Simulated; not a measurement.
CH3Cl2ISi: molecular dynamics (part 1 of 3)

The run: molecular dynamics of CH3Cl2ISi, SMILES C[Si](Cl)(Cl)I. Method and program: RKS r2SCAN/def2-SVP.

The geometry comes from this level: PBE0-D4/def2-TZVP. Figures and captions count atoms from 1; the log counts them from 0 in places.

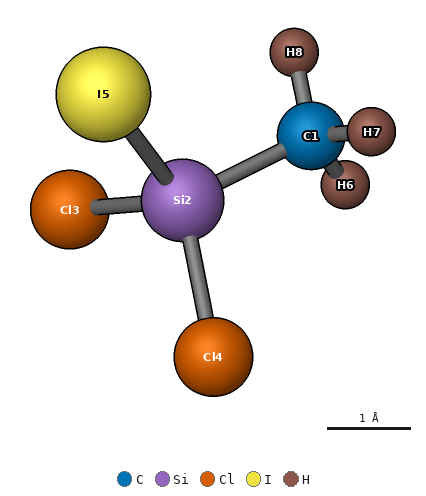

Fig. 1: The starting structure (ball-and-stick view, seen at a tilt; atoms are numbered from 1 in the order of the input).

### Input
```yaml
crystal:
  periodic: [false, false, false]
  atoms:
    - {symbol: C, position_ang: [-0.718139, -0.305228, 0.714271]}
    - {symbol: Si, position_ang: [0.547132, 0.143342, -0.551483]}
    - {symbol: Cl, position_ang: [2.286929, -0.865825, -0.195867]}
    - {symbol: Cl, position_ang: [-0.110802, -0.369306, -2.415932]}
    - {symbol: I, position_ang: [1.003696, 2.529360, -0.510830]}
    - {symbol: H, position_ang: [-0.908233, -1.380331, 0.677736]}
    - {symbol: H, position_ang: [-1.648829, 0.229587, 0.516067]}
    - {symbol: H, position_ang: [-0.359654, -0.038800, 1.710238]}
basis:
  gaussian: {orbitals: def2-SVP}
hamiltonian: {xc: {name: r2SCAN}}
md: {timestep: 1 fs, n_steps: 50, ensemble: nvt_langevin, temperature: 500, initial_velocities: maxwell_boltzmann, friction: 0.01, seed: 484}
```

Run on 4 threads of INTEL XEON PLATINUM @ 2.30GHz, 23 GiB of memory available, shared host.

Command:
```bash
dft run in.yaml --threads 4 --pin off --events-out ev --progress --plain --max-ram 10444MiB
```

### What the program printed
```
Functional definition: r2SCAN
  name "r2SCAN"
  cite "Furness, Kaplan, Ning, Perdew & Sun, J. Phys. Chem. Lett. 11, 8208 (2020) doi:10.1021/acs.jpclett.0c02405"
  cite "Furness, Kaplan, Ning, Perdew & Sun, J. Phys. Chem. Lett. 11, 9248 (2020) doi:10.1021/acs.jpclett.0c03077"
  parent r2scan
  parameter k0 = 0.174
  parameter k1 = 0.065
  parameter a1 = 4.9479
  exchange = r2scan_x(k0 = k0, k1 = k1, a1 = a1)
  correlation = r2scan_c
1234 factors; their error is unknown
mean field evaluation 1: about -42097.9600 eV, gradient 4.7e1 eV
mean field evaluation 2: about -42093.1750 eV, gradient 5.9e1 eV
mean field evaluation 4: about -42103.2945 eV, gradient 3.2e0 eV
mean field evaluation 8: about -42103.3189 eV, gradient 5.0e-2 eV
mean field evaluation 16: about -42103.2544 eV, gradient 2.1e-5 eV
mean field -42103.25438338 eV, -1547.2660599783 hartree, gradient 2.2e-5 eV, S^2 0.000000; 0 other end points of the search recorded, 0 dependent functions left out
the calculation of the forces begins
reference -42103.25439159 eV, -1547.2660602802 hartree; 41, 41 occupied and 68, 68 virtual orbitals, 1234 factors
md step     0: t =     0.00 fs  T =   437.5 K  F+E_penalty+E_count = -42103.25438338 eV  E_kin = 0.452410 eV  (28 SCF iters)
these checks for a lower state are left out or cut short: starts, cluster_reference, orbital_swaps, neighbouring_geometries, increment
1234 factors; their error is unknown
mean field -42103.24988004 eV, -1547.2658944836 hartree, gradient 1.7e-5 eV, S^2 0.000000; 0 other end points of the search recorded, 0 dependent functions left out
the calculation of the forces begins
reference -42103.24988827 eV, -1547.2658947862 hartree; 41, 41 occupied and 68, 68 virtual orbitals, 1234 factors
md step     1: t =     1.00 fs  T =   428.9 K  F+E_penalty+E_count = -42103.24988004 eV  E_kin = 0.443530 eV  (29 SCF iters)
[... from here on the SCF iterations and repeated set-up lines of each step are left out, up to the last step ...]
md step     2: t =     2.00 fs  T =   399.7 K  F+E_penalty+E_count = -42103.22997477 eV  E_kin = 0.413321 eV  (29 SCF iters)
md step     3: t =     3.00 fs  T =   416.5 K  F+E_penalty+E_count = -42103.20515888 eV  E_kin = 0.430665 eV  (30 SCF iters)
md step     4: t =     4.00 fs  T =   423.5 K  F+E_penalty+E_count = -42103.18678757 eV  E_kin = 0.437936 eV  (29 SCF iters)
md step     5: t =     5.00 fs  T =   408.0 K  F+E_penalty+E_count = -42103.18137736 eV  E_kin = 0.421901 eV  (29 SCF iters)
md step     6: t =     6.00 fs  T =   382.1 K  F+E_penalty+E_count = -42103.18024428 eV  E_kin = 0.395170 eV  (28 SCF iters)
md step     7: t =     7.00 fs  T =   338.5 K  F+E_penalty+E_count = -42103.17410174 eV  E_kin = 0.350017 eV  (30 SCF iters)
md step     8: t =     8.00 fs  T =   320.9 K  F+E_penalty+E_count = -42103.16438811 eV  E_kin = 0.331871 eV  (29 SCF iters)
md step     9: t =     9.00 fs  T =   310.8 K  F+E_penalty+E_count = -42103.16349529 eV  E_kin = 0.321430 eV  (30 SCF iters)
md step    10: t =    10.00 fs  T =   276.6 K  F+E_penalty+E_count = -42103.17767265 eV  E_kin = 0.286062 eV  (31 SCF iters)
md step    11: t =    11.00 fs  T =   261.0 K  F+E_penalty+E_count = -42103.19067097 eV  E_kin = 0.269870 eV  (31 SCF iters)
md step    12: t =    12.00 fs  T =   261.3 K  F+E_penalty+E_count = -42103.19100083 eV  E_kin = 0.270249 eV  (30 SCF iters)
md step    13: t =    13.00 fs  T =   238.0 K  F+E_penalty+E_count = -42103.18029351 eV  E_kin = 0.246116 eV  (31 SCF iters)
md step    14: t =    14.00 fs  T =   226.3 K  F+E_penalty+E_count = -42103.17353330 eV  E_kin = 0.233991 eV  (31 SCF iters)
md step    15: t =    15.00 fs  T =   238.3 K  F+E_penalty+E_count = -42103.17552314 eV  E_kin = 0.246395 eV  (31 SCF iters)
md step    16: t =    16.00 fs  T =   246.6 K  F+E_penalty+E_count = -42103.17606760 eV  E_kin = 0.254954 eV  (31 SCF iters)
md step    17: t =    17.00 fs  T =   211.0 K  F+E_penalty+E_count = -42103.16713695 eV  E_kin = 0.218157 eV  (31 SCF iters)
md step    18: t =    18.00 fs  T =   236.3 K  F+E_penalty+E_count = -42103.15118443 eV  E_kin = 0.244369 eV  (29 SCF iters)
md step    19: t =    19.00 fs  T =   253.7 K  F+E_penalty+E_count = -42103.14144260 eV  E_kin = 0.262361 eV  (32 SCF iters)
md step    20: t =    20.00 fs  T =   250.3 K  F+E_penalty+E_count = -42103.14736139 eV  E_kin = 0.258859 eV  (30 SCF iters)
md step    21: t =    21.00 fs  T =   285.6 K  F+E_penalty+E_count = -42103.16922225 eV  E_kin = 0.295346 eV  (32 SCF iters)
md step    22: t =    22.00 fs  T =   324.5 K  F+E_penalty+E_count = -42103.18315452 eV  E_kin = 0.335571 eV  (30 SCF iters)
md step    23: t =    23.00 fs  T =   304.8 K  F+E_penalty+E_count = -42103.17582794 eV  E_kin = 0.315155 eV  (29 SCF iters)
md step    24: t =    24.00 fs  T =   282.5 K  F+E_penalty+E_count = -42103.16997266 eV  E_kin = 0.292135 eV  (30 SCF iters)
md step    25: t =    25.00 fs  T =   293.1 K  F+E_penalty+E_count = -42103.18097998 eV  E_kin = 0.303041 eV  (30 SCF iters)
md step    26: t =    26.00 fs  T =   291.9 K  F+E_penalty+E_count = -42103.19334460 eV  E_kin = 0.301847 eV  (31 SCF iters)
md step    27: t =    27.00 fs  T =   326.6 K  F+E_penalty+E_count = -42103.19209560 eV  E_kin = 0.337703 eV  (30 SCF iters)
md step    28: t =    28.00 fs  T =   342.5 K  F+E_penalty+E_count = -42103.16714515 eV  E_kin = 0.354191 eV  (29 SCF iters)
md step    29: t =    29.00 fs  T =   286.7 K  F+E_penalty+E_count = -42103.13505682 eV  E_kin = 0.296454 eV  (29 SCF iters)
md step    30: t =    30.00 fs  T =   283.7 K  F+E_penalty+E_count = -42103.12447972 eV  E_kin = 0.293351 eV  (30 SCF iters)
md step    31: t =    31.00 fs  T =   324.5 K  F+E_penalty+E_count = -42103.13681953 eV  E_kin = 0.335609 eV  (29 SCF iters)
md step    32: t =    32.00 fs  T =   328.7 K  F+E_penalty+E_count = -42103.14203810 eV  E_kin = 0.339907 eV  (30 SCF iters)
md step    33: t =    33.00 fs  T =   307.5 K  F+E_penalty+E_count = -42103.12270066 eV  E_kin = 0.317956 eV  (29 SCF iters)
md step    34: t =    34.00 fs  T =   310.5 K  F+E_penalty+E_count = -42103.10133265 eV  E_kin = 0.321039 eV  (31 SCF iters)
md step    35: t =    35.00 fs  T =   279.4 K  F+E_penalty+E_count = -42103.09622604 eV  E_kin = 0.288873 eV  (32 SCF iters)
md step    36: t =    36.00 fs  T =   292.2 K  F+E_penalty+E_count = -42103.10687759 eV  E_kin = 0.302138 eV  (32 SCF iters)
md step    37: t =    37.00 fs  T =   292.1 K  F+E_penalty+E_count = -42103.12253312 eV  E_kin = 0.302023 eV  (31 SCF iters)
md step    38: t =    38.00 fs  T =   323.6 K  F+E_penalty+E_count = -42103.12476270 eV  E_kin = 0.334618 eV  (29 SCF iters)
md step    39: t =    39.00 fs  T =   314.1 K  F+E_penalty+E_count = -42103.11161466 eV  E_kin = 0.324842 eV  (31 SCF iters)
md step    40: t =    40.00 fs  T =   340.9 K  F+E_penalty+E_count = -42103.09883966 eV  E_kin = 0.352547 eV  (32 SCF iters)
md step    41: t =    41.00 fs  T =   341.6 K  F+E_penalty+E_count = -42103.10159893 eV  E_kin = 0.353241 eV  (30 SCF iters)
md step    42: t =    42.00 fs  T =   394.7 K  F+E_penalty+E_count = -42103.11926168 eV  E_kin = 0.408154 eV  (30 SCF iters)
md step    43: t =    43.00 fs  T =   436.0 K  F+E_penalty+E_count = -42103.13663157 eV  E_kin = 0.450838 eV  (30 SCF iters)
md step    44: t =    44.00 fs  T =   456.5 K  F+E_penalty+E_count = -42103.13825596 eV  E_kin = 0.472032 eV  (30 SCF iters)
md step    45: t =    45.00 fs  T =   431.1 K  F+E_penalty+E_count = -42103.12872506 eV  E_kin = 0.445803 eV  (30 SCF iters)
md step    46: t =    46.00 fs  T =   378.9 K  F+E_penalty+E_count = -42103.12513532 eV  E_kin = 0.391785 eV  (31 SCF iters)
md step    47: t =    47.00 fs  T =   389.3 K  F+E_penalty+E_count = -42103.13362846 eV  E_kin = 0.402554 eV  (30 SCF iters)
md step    48: t =    48.00 fs  T =   411.7 K  F+E_penalty+E_count = -42103.14158854 eV  E_kin = 0.425767 eV  (31 SCF iters)
md step    49: t =    49.00 fs  T =   403.1 K  F+E_penalty+E_count = -42103.13397735 eV  E_kin = 0.416881 eV  (31 SCF iters)
these checks for a lower state are left out or cut short: starts, cluster_reference, orbital_swaps, neighbouring_geometries, increment
1234 factors; their error is unknown
mean field -42103.11786976 eV, -1547.2610431954 hartree, gradient 1.8e-5 eV, S^2 0.000000; 0 other end points of the search recorded, 0 dependent functions left out
the calculation of the forces begins
reference -42103.11787799 eV, -1547.2610434980 hartree; 41, 41 occupied and 68, 68 virtual orbitals, 1234 factors
1234 factors; their error is unknown
mean field evaluation 416: about -42103.1178 eV, gradient 1.3e-1 eV
mean field -42103.11786976 eV, -1547.2610431954 hartree, gradient 1.8e-5 eV, S^2 0.000000; 1 other end points of the search recorded, 0 dependent functions left out
the calculation of the forces begins
reference -42103.11787799 eV, -1547.2610434980 hartree; 41, 41 occupied and 68, 68 virtual orbitals, 1234 factors
md step    50: t =    50.00 fs  T =   452.7 K  F+E_penalty+E_count = -42103.11786976 eV  E_kin = 0.468114 eV  (29 SCF iters)
```

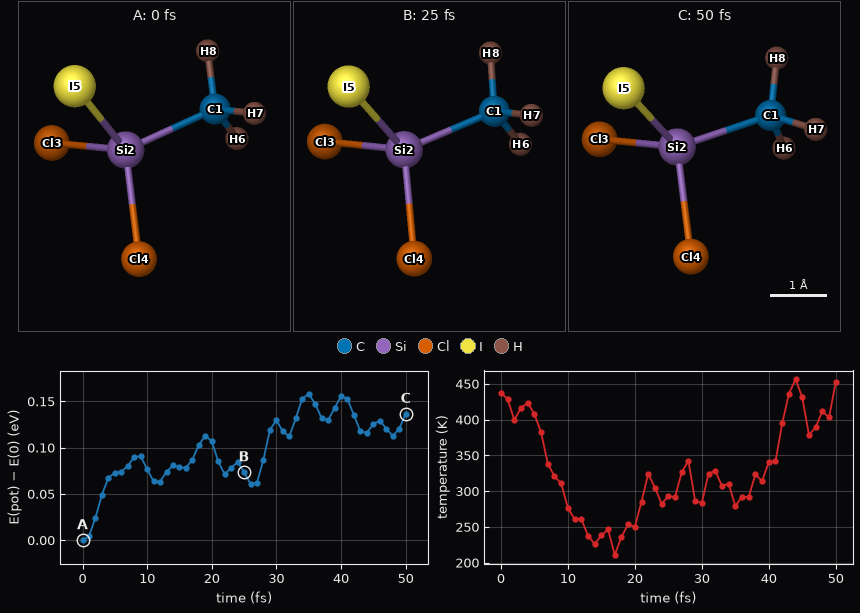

Fig. 2: Frames of the molecular dynamics (ball-and-stick, seen at a tilt) above the curves, on which the letters mark them. The trajectory kept here has 51 frames over 50 fs. The temperature starts at 438 K, ranges from 211 to 456 K and averages 347 K over the second half. The potential energy ends 0.137 eV above its first value. After an unweighted best fit of the last frame on the first, the root-mean-square displacement is 0.15 Å, and I5 has moved furthest (0.26 Å).

```
Total energy: -42103.11787799 eV, -1547.2610434980 hartree
Atom 0 at    -1.024878    -0.342499     0.555929 Å, force    -0.373932     1.228333    -0.460866 eV/Å
Atom 1 at     0.474861     0.197279    -0.450624 Å, force    -0.382489    -0.514288    -0.050764 eV/Å
Atom 2 at     2.155904    -0.885058     0.118984 Å, force    -0.303857     0.025725    -0.083375 eV/Å
Atom 3 at    -0.005852    -0.200504    -2.435691 Å, force     0.096297    -0.200275     0.185877 eV/Å
Atom 4 at     1.108529     2.525253    -0.455068 Å, force    -0.021438     0.445669     0.251014 eV/Å
Atom 5 at    -1.127109    -1.394828     0.419620 Å, force     0.099214    -1.438421    -0.282721 eV/Å
Atom 6 at    -1.979557     0.071704     0.137813 Å, force     0.674740     0.099182     0.243723 eV/Å
Atom 7 at    -1.001431    -0.190072     1.637602 Å, force     0.211464     0.354076     0.197112 eV/Å
Dipole moment:    -0.335625    -0.056016     0.284577 e Å
```

### Trajectory as extended XYZ (Å, eV, eV/Å), 51 frames, from step=0 to step=50
```
8
Properties=species:S:1:pos:R:3:forces:R:3 step=0 time_fs=0.0 energy=-42103.25438 temperature=437.5
C    -0.7181   -0.3052    0.7143    0.1375   0.0735  -0.1333
Si    0.5471    0.1433   -0.5515   -0.1181   0.1238   0.1550
Cl    2.2869   -0.8658   -0.1959    0.3668  -0.2354   0.0921
Cl   -0.1108   -0.3693   -2.4159   -0.1601  -0.1259  -0.3960
I     1.0037    2.5294   -0.5108    0.0342   0.2678   0.0229
H    -0.9082   -1.3803    0.6777   -0.0609  -0.3064  -0.0027
H    -1.6488    0.2296    0.5161   -0.2811   0.1389  -0.0368
H    -0.3597   -0.0388    1.7102    0.0815   0.0638   0.2987
8
Properties=species:S:1:pos:R:3:forces:R:3 step=1 time_fs=1.0 energy=-42103.24988 temperature=428.9
C    -0.7311   -0.3072    0.7080    0.3500  -0.6376   0.0193
Si    0.5432    0.1388   -0.5502   -0.0969   0.1084   0.0880
Cl    2.2856   -0.8653   -0.1935    0.3605  -0.2381   0.1003
Cl   -0.1065   -0.3672   -2.4211   -0.1506  -0.1165  -0.3723
I     1.0052    2.5299   -0.5094    0.0067   0.1951   0.0356
H    -0.9426   -1.3978    0.6877    0.0924   0.3006  -0.0677
H    -1.6465    0.2327    0.4899   -0.4865   0.2845   0.0338
H    -0.3547   -0.0502    1.7052   -0.0756   0.1036   0.1629
8
Properties=species:S:1:pos:R:3:forces:R:3 step=2 time_fs=2.0 energy=-42103.22998 temperature=399.7
C    -0.7438   -0.3100    0.7021    0.4888  -1.1034   0.2693
Si    0.5392    0.1345   -0.5492   -0.0745   0.0900   0.0386
Cl    2.2843   -0.8649   -0.1906    0.3500  -0.2385   0.1061
Cl   -0.1020   -0.3651   -2.4262   -0.1429  -0.1091  -0.3531
I     1.0066    2.5302   -0.5080   -0.0197   0.1287   0.0474
H    -0.9742   -1.4138    0.6979    0.2206   0.7841  -0.1436
H    -1.6471    0.2388    0.4643   -0.5472   0.3331   0.1299
H    -0.3488   -0.0610    1.7042   -0.2750   0.1150  -0.0946
8
Properties=species:S:1:pos:R:3:forces:R:3 step=3 time_fs=3.0 energy=-42103.20516 temperature=416.5
C    -0.7558   -0.3132    0.6964    0.4149  -1.2214   0.4354
Si    0.5357    0.1305   -0.5481   -0.0605   0.0687  -0.0140
Cl    2.2828   -0.8652   -0.1868    0.3387  -0.2376   0.1095
Cl   -0.0975   -0.3626   -2.4313   -0.1326  -0.1027  -0.3313
I     1.0080    2.5302   -0.5067   -0.0427   0.0703   0.0593
H    -1.0061   -1.4239    0.7055    0.3201   1.0800  -0.2074
H    -1.6521    0.2510    0.4388   -0.3680   0.2298   0.2781
H    -0.3419   -0.0687    1.7022   -0.4698   0.1128  -0.3296
8
Properties=species:S:1:pos:R:3:forces:R:3 step=4 time_fs=4.0 energy=-42103.18679 temperature=423.5
C    -0.7682   -0.3171    0.6911    0.1568  -0.9966   0.3399
Si    0.5323    0.1266   -0.5473   -0.0677   0.0529  -0.0534
Cl    2.2808   -0.8662   -0.1823    0.3278  -0.2364   0.1114
Cl   -0.0934   -0.3597   -2.4364   -0.1206  -0.0978  -0.3087
I     1.0093    2.5304   -0.5055   -0.0631   0.0139   0.0707
H    -1.0355   -1.4257    0.7089    0.3602   1.1339  -0.2508
H    -1.6616    0.2677    0.4122   -0.0114  -0.0068   0.4677
H    -0.3402   -0.0745    1.6947   -0.5821   0.1370  -0.3768
8
Properties=species:S:1:pos:R:3:forces:R:3 step=5 time_fs=5.0 energy=-42103.18138 temperature=408.0
C    -0.7810   -0.3228    0.6866   -0.0263  -0.4374   0.0918
Si    0.5284    0.1233   -0.5463   -0.0854   0.0422  -0.0779
Cl    2.2781   -0.8675   -0.1772    0.3132  -0.2325   0.1113
Cl   -0.0897   -0.3569   -2.4412   -0.1082  -0.0930  -0.2832
I     1.0104    2.5309   -0.5043   -0.0829  -0.0420   0.0813
H    -1.0588   -1.4167    0.7074    0.2999   0.8294  -0.2682
H    -1.6709    0.2837    0.3900    0.3012  -0.2409   0.6290
H    -0.3445   -0.0796    1.6837   -0.6115   0.1742  -0.2841
8
Properties=species:S:1:pos:R:3:forces:R:3 step=6 time_fs=6.0 energy=-42103.18024 temperature=382.1
C    -0.7932   -0.3299    0.6828   -0.1126   0.3638  -0.2500
Si    0.5240    0.1202   -0.5452   -0.0912   0.0343  -0.0981
Cl    2.2754   -0.8690   -0.1718    0.2831  -0.2202   0.1072
Cl   -0.0864   -0.3542   -2.4459   -0.0960  -0.0891  -0.2542
I     1.0114    2.5318   -0.5034   -0.1023  -0.0973   0.0918
H    -1.0779   -1.4004    0.7020    0.1533   0.2339  -0.2592
H    -1.6778    0.2986    0.3766    0.5165  -0.4341   0.7231
H    -0.3542   -0.0821    1.6698   -0.5507   0.2087  -0.0606
```

Run time: the run behind this (8 atoms in its input) took 62 s of wall time on 4 threads of Intel Xeon Platinum 8581C. The machine was shared, and the program was a development build.
